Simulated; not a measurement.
A point defect in GaN. A set of calculations on one system.

Supercell: a = 7.55 Å, b = 7.55 Å, c = 10.85 Å, α = 109.01°, β = 109.01°, γ = 93.67°.

All numbers below come from DFT PBE, scalar-relativistic, plane waves, PAW.

Core electrons are frozen (PAW), so the maps are meaningful between the atoms, not at the nuclei.

### 1. The defect

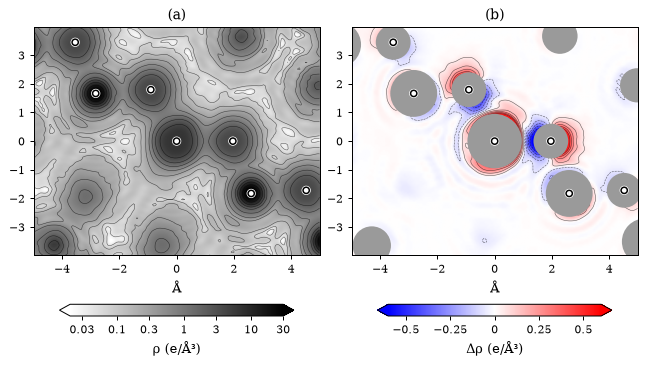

A point defect in GaN, in a 48-site supercell (relaxed): (a) valence pseudo-density and (b) its difference from the perfect crystal, on a plane through the defect site (centre) and two of its neighbours; periodic copies of the defect may show near the edges. Circles mark nuclei; grey discs cover the cores in (b).

Host space group P6_3mc; k mesh 2×2×2, Gaussian smearing of 0.05 eV; spin-polarised. Periodic copies of the defect are only 7.6 Å apart, so its states may overlap. The defect started at one place with small seeded moments; other sites and spin states weren't tried.

> Which defect is it: interstitial Li, interstitial H or Mo on a gallium site?

Mo on a gallium site: the site holds an atom whose density differs from that of its host twins. Counted by group (filled d shells left out), the cell holds 3 valence electrons more than the perfect one.

### 2. Spin

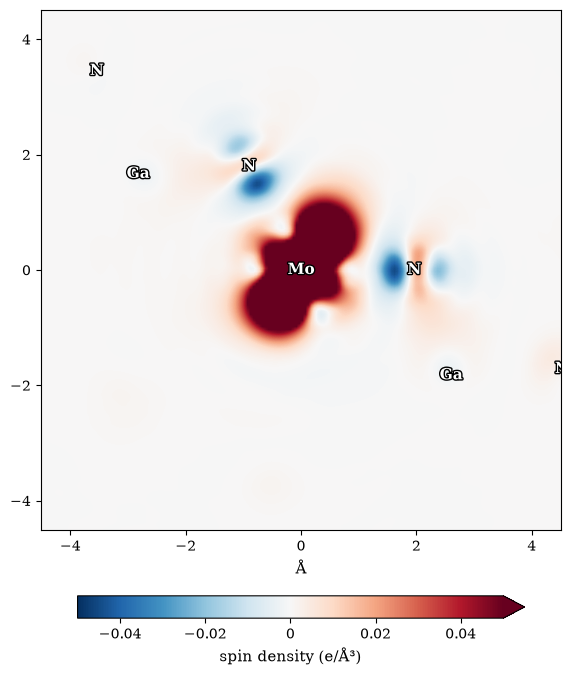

Mo on a gallium site in GaN (48-site supercell, relaxed). Spin density (up less down): a map on a plane through the defect site (centre) and two of its neighbours; periodic copies of the defect may show near the edges.

> What does the spin density show?

The supercell carries 1.3 μB, not a whole number, so levels are partly filled under the smearing.
- The unpaired spin is localised: about 95 % of it stands above the even share that like atoms far from the site hold, and about 90 % lies on the five atoms within 2.1 Å of the site, out of 48. The largest shares are on the Mo atom at the site (75 %) and one N atom 2.0 Å from the site (under 10 %).
- Shares are sums over atomic cells sized by the Bader volumes, so neighbours' cells catch the tails of the central atom's orbitals, and their own moments can be near zero or opposite.
- The cell has no gap at its Fermi level, so the moment rests on partly filled levels; PBE's spreading of carriers and the small cell can cause this, and an isolated defect may keep a whole moment.

### 3. States near the Fermi level

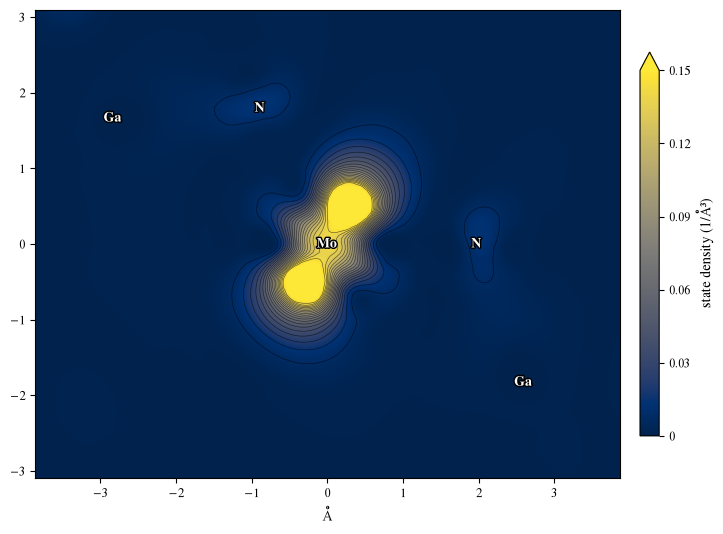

Mo on a gallium site in GaN (48-site supercell, relaxed). Density of the Kohn–Sham states between −0.25 and +0.25 eV from the Fermi level, scaled to one electron: a map on a plane through the defect site (centre) and two of its neighbours; periodic copies of the defect may show near the edges.

> Describe this state.

The summed density of these states is localised: about 75 % of it stands above the even share that like atoms far from the site hold, and about 70 % lies on the five atoms within 2.1 Å of the site, out of 48. The largest shares are on the Mo atom at the site (55 %) and one N atom 2.1 Å from the site (under 10 %).
- Shares are sums over atomic cells sized by the Bader volumes.
- Projected on a minimal set of atomic orbitals, a measure other than the cells, its character is Mo 4d (65 %), N 2p (10 %) and Ga 4p (10 %).
- The window holds 2.0 one-electron states a cell.
- The perfect supercell's gap on this k mesh is 2.0 eV (semilocal functionals narrow gaps, and a coarse mesh can miss the band edges).

### 4. Changing the charge

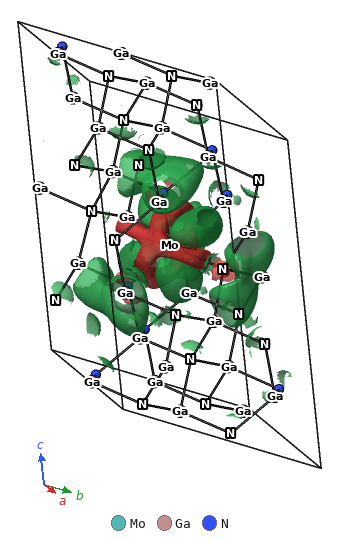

Mo on a gallium site in GaN (48-site supercell, charge +1 at the neutral defect's positions). Change of density from the neutral defect, for each electron removed, positive where density is lost: green surfaces at +0.005 and red ones at −0.005 1/Å³, in the supercell (defect at the centre) seen slightly off an axis (the regions close to the nuclei are left out). Cores are masked to 1.0 Å (Mo), 0.8 Å (Ga) and 0.6 Å (N).

Host space group P6_3mc; k mesh 2×2×2, Gaussian smearing of 0.05 eV; spin-polarised; the charge is compensated by a uniform background, with no correction for the cell's size. Periodic copies of the defect are only 7.6 Å apart, so its states may overlap. The defect started at one place with small seeded moments; other sites and spin states weren't tried.

> Where does the charge come from or go?

The map is the change of the whole density, so it holds the host's screening as well as the carrier: about 20 % of it stands above the even share that like atoms far from the site hold, and about 30 % lies on the five atoms within 2.1 Å of the site, out of 48. The largest shares are on the Mo atom at the site (15 %).
Shares are sums over atomic cells sized by the Bader volumes.
The moment goes from 1.3 to 2.0 μB; a value that isn't whole means levels partly filled under the smearing.
The neutral cell has no gap at its Fermi level: its highest electrons sit in a partly filled band, so moments needn't be whole; PBE's narrow gaps, its spreading of carriers and the small cell can add to this.

Run times: 4.3 min (neutral defect), 11 s (perfect supercell), 3.4 min (state densities) and 4 min (charged defect), on 8 threads of Arm Neoverse N1, on a shared host.
